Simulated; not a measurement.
# LiSn4Ir: a Sn atom hops into a vacancy

Aim: the barrier for Sn8 to jump 3.08 Å into the empty Sn site beside it, in one cell of LiSn4Ir with one Sn atom removed. The band relaxes its own ends first.

Program: an electronic-structure code. Level of theory: DFT PBE, plane waves, PAW, scalar-relativistic, no spin polarisation. These are calculated values, not measurements.

### 1 Starting point

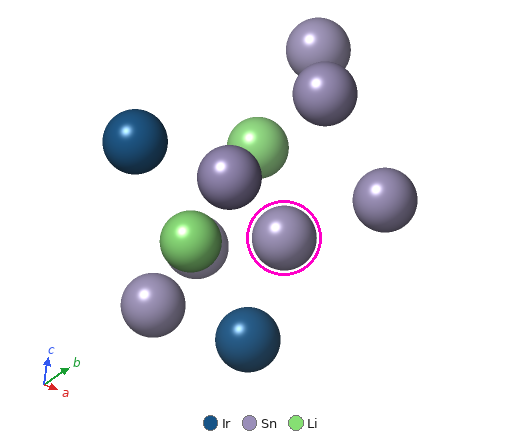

The starting structure, seen slightly off an axis (iridium blue, tin purple, lithium green). Each atom of the cell is drawn once, at one copy chosen for all pictures, so bonds across the cell's faces may be missing. Ringed: Sn8.

The empty site lies at (8.82, 5.53, -7.19) Å, and Sn8 starts at (8.83, 5.55, -4.11) Å. All atoms were shaken by about 0.02 Å to break the symmetry.

As a file:

```
CELL_PARAMETERS angstrom
0.00000 6.58000 0.00000
6.58000 0.00000 0.00000
3.29000 3.29000 -5.65767
ATOMIC_POSITIONS crystal
Ir 0.25248 0.25311 0.49561
Ir 0.74901 0.75175 0.50106
Sn 0.70947 0.52726 0.26058
Sn 0.52332 0.02667 0.26817
Sn 0.02584 0.20692 0.26364
Sn 0.78822 0.29288 0.73483
Sn 0.97903 0.79935 0.72775
Sn 0.47935 0.97863 0.72708
Sn 0.29040 0.47690 0.73172
Li 0.00295 0.00460 0.99695
Li 0.50323 0.49792 0.99857
```

### 2 Relaxing the ends and the band

crystal.atoms is the first end and neb.final_atoms the second, which differs in Sn8 alone.

Input file input.yaml:

```yaml
crystal:
  lattice:
    - [0.0, 6.579997, 2.9e-07]
    - [6.579997, 0.0, 2.9e-07]
    - [3.28999875, 3.28999875, -5.65767271]
  atoms:
    - { symbol: Ir, position: [0.2524781, 0.25311249, 0.49560953] }
    - { symbol: Ir, position: [0.74900957, 0.75174636, 0.50105791] }
    - { symbol: Sn, position: [0.70947468, 0.52725622, 0.26058442] }
    - { symbol: Sn, position: [0.5233242, 0.0266679, 0.26817294] }
    - { symbol: Sn, position: [0.02584115, 0.20691607, 0.26364197] }
    - { symbol: Sn, position: [0.78821792, 0.2928844, 0.73483191] }
    - { symbol: Sn, position: [0.97902696, 0.79934578, 0.7277482] }
    - { symbol: Sn, position: [0.4793457, 0.97863042, 0.7270759] }
    - { symbol: Sn, position: [0.2904031, 0.4769034, 0.73171664] }
    - { symbol: Li, position: [0.00294568, 0.0045993, -0.00304593] }
    - { symbol: Li, position: [0.50322631, 0.4979201, -0.00143065] }
kpoints:
  mp_grid: { grid: [3, 3, 3] }
magnetization:
  spin_polarized: false
scf:
  occupations: { method: gaussian, width: 0.1 }
hamiltonian:
  pseudopotentials: { kind: paw }
  xc: pbe
basis:
  ecutwfc: 420
neb:
  images: 5
  relax_end_points: true
  climbing: true
  f_tol: 0.1
  max_iterations: 40
  order_check: false
  final_atoms:
    - { symbol: Ir, position: [0.2524781, 0.25311249, 0.49560953] }
    - { symbol: Ir, position: [0.74900957, 0.75174636, 0.50105791] }
    - { symbol: Sn, position: [0.70947468, 0.52725622, 0.26058442] }
    - { symbol: Sn, position: [0.5233242, 0.0266679, 0.26817294] }
    - { symbol: Sn, position: [0.02584115, 0.20691607, 0.26364197] }
    - { symbol: Sn, position: [0.78821792, 0.2928844, 0.73483191] }
    - { symbol: Sn, position: [0.97902696, 0.79934578, 0.7277482] }
    - { symbol: Sn, position: [0.20383473, 0.70459777, 1.27171274] }
    - { symbol: Sn, position: [0.2904031, 0.4769034, 0.73171664] }
    - { symbol: Li, position: [0.00294568, 0.0045993, -0.00304593] }
    - { symbol: Li, position: [0.50322631, 0.4979201, -0.00143065] }
```

Command:

```sh
$ dft run input.yaml --threads 4 --pin off --max-ram 8192MiB --backend cpu --events-out ev --progress --plain --runs-dir out
```

Output, cut to the lines that bear on the results:

```text
Warning: neb: disabling space-group detection — the band's intermediate images generally break the endpoint symmetry, so no spatial operation reduces the k-mesh or symmetrises the density, except that a semilocal band can use its path's symmetry ahead of convergence; time reversal is [...]
Warning: RAYON_NUM_THREADS=4 ignored (pool sized by the plan → 4); use --threads N
[...]
Pseudopotentials: kind: paw
Pseudopotential: Ir, paw, valence charge 17, recommended cutoff 420 eV (normal), Ir.paw
Pseudopotential: Sn, paw, valence charge 14, recommended cutoff 420 eV (normal), Sn.paw
Pseudopotential: Li, paw, valence charge 3, recommended cutoff 420 eV (normal), Li.paw
Functional definition: PBE
[...]
parallel-image band execution: 4 concurrent image workers
NEB image 0
Crystal: 11 atoms, lattice volume = 244.957 Å³
Basis set: ecut = 420 eV, 4747 PW (Γ), exchange–correlation on 90×90×100 points (8 copies of the dense FFT grid, shifted against one another)
Bands: 83, of which v1, the nominal top of the filled ones, is band 69 counted from 1 (68 counted from 0)
Symmetry: 1 space group operations
k-points: 14 of 27 (time reversal used)
[...]
SCF iter   1: F=—  HF=-66451.370846 eV  |F-HF|=—  |Δ(HF+E_count)|=         —  Δρ=3.05e-3  dr2=1.72e-2  ethr=1.77e-3  ⟨swp⟩=6.9  Hψ=4701  notcnv=0  defer=12
[...]
NSCF: frozen V_eff on 14 k-points
NEB image 6
[...]
NSCF: frozen V_eff on 14 k-points
NEB end point (image 0): max|allowed force component| = 9.595e-1 eV/Å (the criterion of neb.relax_end_points is 2.000e-2)
NEB end point (image 6): max|allowed force component| = 7.856e-1 eV/Å (the criterion of neb.relax_end_points is 2.000e-2)
NEB image 0, for its relaxation
[...]
NEB image 0, for its relaxation
[...]
NEB image 0, for its relaxation
[...]
SCF iter   7: F=—  HF=-66451.788043 eV  |F-HF|=—  |Δ(HF+E_count)|=   1.69e-7  Δρ=8.24e-6  dr2=2.65e-7  ethr=1.60e-9  ⟨swp⟩=2.0  Hψ=1873  notcnv=0  defer=104
```

### 3 The output, continued

The log, continued, cut to the lines that bear on the results:

```text
SCF iter   8: F=-66451.788043 eV  HF=-66451.788043 eV  |F-HF|=7.99e-9  |Δ(HF+E_count)|=   4.03e-8  Δρ=2.68e-6  dr2=2.18e-8  ethr=7.25e-11  ⟨swp⟩=5.0  Hψ=3776  notcnv=0
[...]
NEB image 0, for its relaxation
[...]
NEB image 0, for its relaxation
[...]
NEB image 0, for its relaxation
[...]
NEB image 0
[...]
NSCF: frozen V_eff on 14 k-points
NEB end point (image 0): relaxed in 39 SCF iterations, 0.445439 eV lower, largest move of an atom 0.356 Å; not tested for a saddle point
NEB image 6, for its relaxation
[...]
NEB image 6, for its relaxation
[...]
NEB image 6, for its relaxation
[...]
NEB image 6, for its relaxation
[...]
NEB image 6, for its relaxation
[...]
NEB image 6, for its relaxation
[...]
SCF iter   6: F=-66451.816412 eV  HF=-66451.816412 eV  |F-HF|=3.73e-9  |Δ(HF+E_count)|=   1.28e-8  Δρ=1.42e-6  dr2=9.19e-9  ethr=7.25e-11  ⟨swp⟩=4.4  Hψ=3508  notcnv=0
```

### 4 More of the same log

Output, continued, cut to the lines that bear on the results:

```text
[...]
NEB image 6
[...]
SCF iter   1: F=—  HF=-66451.816418 eV  |F-HF|=—  |Δ(HF+E_count)|=         —  Δρ=1.46e-6  dr2=9.35e-9  ethr=6.76e-12  ⟨swp⟩=3.1  Hψ=4031  notcnv=0
[...]
NSCF: frozen V_eff on 14 k-points
NEB end point (image 6): relaxed in 38 SCF iterations, 0.420108 eV lower, largest move of an atom 0.317 Å; not tested for a saddle point
NEB image 1
[...]
NEB image 2
[...]
NEB image 3
[...]
NEB image 4
[...]
NEB image 5
[...]
SCF iter   7: F=-66451.378109 eV  HF=-66451.378109 eV  |F-HF|=6.07e-9  |Δ(HF+E_count)|=   2.29e-7  Δρ=4.25e-6  dr2=4.62e-8  ethr=7.25e-11  ⟨swp⟩=3.9  Hψ=4701  notcnv=0
[...]
NEB iter   1: max|band force component| = 1.561e0 eV/Å  barrier→ = 1.7891 eV  barrier← = 1.7891 eV  Δτ_max = 0.1954 Å  (56 SCF iters)
[...]
  atoms:
    - { symbol: Ir, position: [0.24128446063834014, 0.24237241008523325, 0.4981341249502193] }
    - { symbol: Ir, position: [0.7411700747433674, 0.7425084101667396, 0.49811769703880926] }
    - { symbol: Sn, position: [0.6881280425811844, 0.5174318610200285, 0.26916672920159795] }
    - { symbol: Sn, position: [0.5113530818129349, 0.012560488636839812, 0.31847075838532557] }
    - { symbol: Sn, position: [0.01622975752970235, 0.18934763941686197, 0.2691601893806938] }
    - { symbol: Sn, position: [0.8320233208128741, 0.33324639306643977, 0.6774347153567113] }
    - { symbol: Sn, position: [0.9591561300934386, 0.7884516632095677, 0.7270567325645904] }
    - { symbol: Sn, position: [0.41880607285270083, 0.9200518980040917, 0.9974603334370152] }
    - { symbol: Sn, position: [0.287226612431185, 0.46039914326112047, 0.727043613665306] }
    - { symbol: Li, position: [-0.008081393609695307, -0.020541325422156167, -0.0018825325968089203] }
    - { symbol: Li, position: [0.47824172511396873, 0.49313753355523343, -0.0018811013834604043] }
```

Run time: 7.4 min. Hardware: 4 threads of Arm Neoverse V1, shared host; peak memory 1.9 GiB.

### 5 What the band shows

Images 0 and 6 are the ends. Energies count from image 0; the path length is the program's own measure over all atoms.

| image | path (Å) | energy (eV) | Sn8 x y z (Å) | band force (eV/Å) |
| --- | --- | --- | --- | --- |
| 0 | 0.000 | 0.0000 | 8.92 5.62 -4.18 | - |
| 1 | 0.581 | 0.2840 | 9.04 5.74 -4.64 | 0.045 |
| 2 | 1.163 | 0.8491 | 9.22 5.92 -5.15 | 0.086 |
| 3* | 1.720 | 0.9733 | 9.34 6.04 -5.64 | 0.020 |
| 4 | 2.287 | 0.8477 | 9.22 5.92 -6.15 | 0.080 |
| 5 | 2.870 | 0.2796 | 9.04 5.74 -6.66 | 0.046 |
| 6 | 3.453 | 0.0000 | 8.92 5.62 -7.11 | - |

The star marks the climbing image.

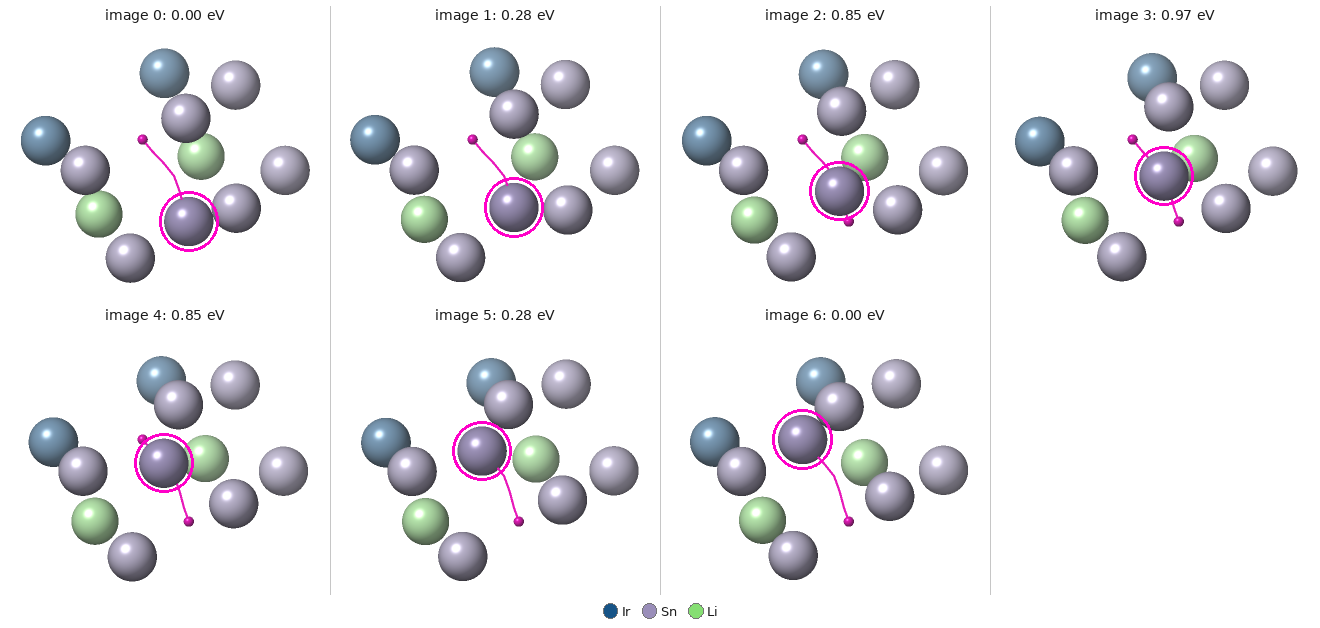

Snapshots along the band, viewed slightly off an axis. Ringed: Sn8. The magenta line is the track of the ringed atom over the whole band, with dots at its ends. Each atom of the cell is drawn once, at one copy chosen for all pictures, so bonds across the cell's faces may be missing; the others are paled.

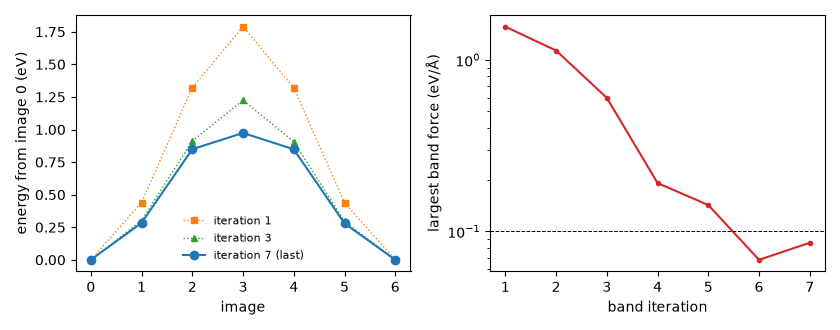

Left: energy of each image for early iterations and the last one (lines only join the points; early values far above the last band run off the scale). Right: the largest band force by iteration, with the threshold dashed.

How the highest energy settled:

```csv
iteration,highest image above image 0 (eV),largest band force (eV/Å)
1,1.7891,1.561
2,1.5606,1.133
3,1.2242,0.600
4,1.0245,0.191
5,0.9829,0.142
6,0.9761,0.068
7,0.9733,0.086
```

The band as a trajectory file:

```xyz
11
Lattice="0.000 6.580 0.000 6.580 0.000 0.000 3.290 3.290 -5.658" Properties=species:S:1:pos:R:3 pbc="T T T" image=0 dE=0.0000
Ir    3.159    3.341   -2.906
Ir    6.639    6.441   -2.906
Sn    4.364    5.468   -1.508
Sn    1.152    4.434   -1.382
Sn    2.187    1.067   -1.508
Sn    4.436    7.719   -3.834
Sn    7.534    8.769   -4.099
Sn    8.923    5.624   -4.184
Sn    5.485    4.236   -4.099
Li   -0.148    0.144   -0.099
Li    3.441    3.135   -0.099
11
Lattice="0.000 6.580 0.000 6.580 0.000 0.000 3.290 3.290 -5.658" Properties=species:S:1:pos:R:3 pbc="T T T" image=1 dE=0.2840
Ir    3.164    3.364   -2.940
Ir    6.661    6.447   -2.940
Sn    4.335    5.463   -1.529
Sn    1.174    4.457   -1.523
Sn    2.180    1.038   -1.529
Sn    4.456    7.738   -3.762
Sn    7.548    8.760   -4.108
Sn    9.038    5.740   -4.641
Sn    5.478    4.251   -4.108
Li   -0.108   -0.056   -0.029
Li    3.242    3.175   -0.029
11
Lattice="0.000 6.580 0.000 6.580 0.000 0.000 3.290 3.290 -5.658" Properties=species:S:1:pos:R:3 pbc="T T T" image=2 dE=0.8491
Ir    3.182    3.303   -2.889
Ir    6.601    6.464   -2.889
Sn    4.307    5.436   -1.533
Sn    1.142    4.425   -1.641
Sn    2.153    1.009   -1.532
Sn    4.452    7.734   -3.769
Sn    7.566    8.724   -4.117
Sn    9.221    5.923   -5.148
Sn    5.442    4.268   -4.117
Li   -0.123   -0.073   -0.009
Li    3.225    3.159   -0.009
11
Lattice="0.000 6.580 0.000 6.580 0.000 0.000 3.290 3.290 -5.658" Properties=species:S:1:pos:R:3 pbc="T T T" image=3 dE=0.9733
Ir    3.234    3.227   -2.818
Ir    6.525    6.516   -2.818
Sn    4.290    5.413   -1.523
Sn    1.130    4.412   -1.802
Sn    2.131    0.992   -1.523
Sn    4.422    7.703   -3.833
Sn    7.580    8.703   -4.113
Sn    9.336    6.037   -5.643
Sn    5.421    4.282   -4.113
Li   -0.141   -0.059    0.011
Li    3.239    3.141    0.011
11
Lattice="0.000 6.580 0.000 6.580 0.000 0.000 3.290 3.290 -5.658" Properties=species:S:1:pos:R:3 pbc="T T T" image=4 dE=0.8477
Ir    3.311    3.173   -2.746
Ir    6.471    6.593   -2.746
Sn    4.275    5.434   -1.519
Sn    1.161    4.443   -1.865
Sn    2.152    0.977   -1.519
Sn    4.433    7.715   -3.995
Sn    7.597    8.725   -4.103
Sn    9.219    5.921   -6.146
Sn    5.443    4.299   -4.103
Li   -0.124   -0.073    0.031
Li    3.225    3.158    0.031
11
Lattice="0.000 6.580 0.000 6.580 0.000 0.000 3.290 3.290 -5.658" Properties=species:S:1:pos:R:3 pbc="T T T" image=5 dE=0.2796
Ir    3.371    3.155   -2.695
Ir    6.454    6.653   -2.695
Sn    4.257    5.469   -1.527
Sn    1.165    4.447   -1.872
Sn    2.187    0.959   -1.527
Sn    4.464    7.746   -4.113
Sn    7.625    8.752   -4.106
Sn    9.036    5.738   -6.656
Sn    5.470    4.327   -4.106
Li   -0.108   -0.057    0.052
Li    3.241    3.173    0.052
11
Lattice="0.000 6.580 0.000 6.580 0.000 0.000 3.290 3.290 -5.658" Properties=species:S:1:pos:R:3 pbc="T T T" image=6 dE=0.0000
Ir    3.348    3.148   -2.729
Ir    6.447    6.629   -2.729
Sn    4.243    5.477   -1.534
Sn    1.147    4.428   -1.804
Sn    2.195    0.945   -1.534
Sn    4.439    7.721   -4.256
Sn    7.654    8.755   -4.126
Sn    8.922    5.623   -7.112
Sn    5.474    4.355   -4.126
Li   -0.151    0.146    0.123
Li    3.444    3.130    0.123
```

### 6 Summary of results

| quantity | value |
| --- | --- |
| relaxation of the ends | 0.445 eV lower, moves up to 0.36 Å; 0.420 eV lower, moves up to 0.32 Å |
| barrier forwards | 0.97 eV |
| barrier backwards | 0.97 eV |
| second end relative to first | 0.000 eV |
| highest image | 3 of 0 to 6, climbing |
| band iterations | 7 |

What this shows: Along this path the system climbs 0.97 eV from the first end (38 kT at 300 K); with a typical attempt rate of 10^13 per second that is roughly 10^-3 events a second. Both ends agree in energy to 1 meV. The input switches the test of curvatures off, so the top was not shown to be a first-order saddle. The cell of 11 atoms is small, so the barrier is not converged with size.
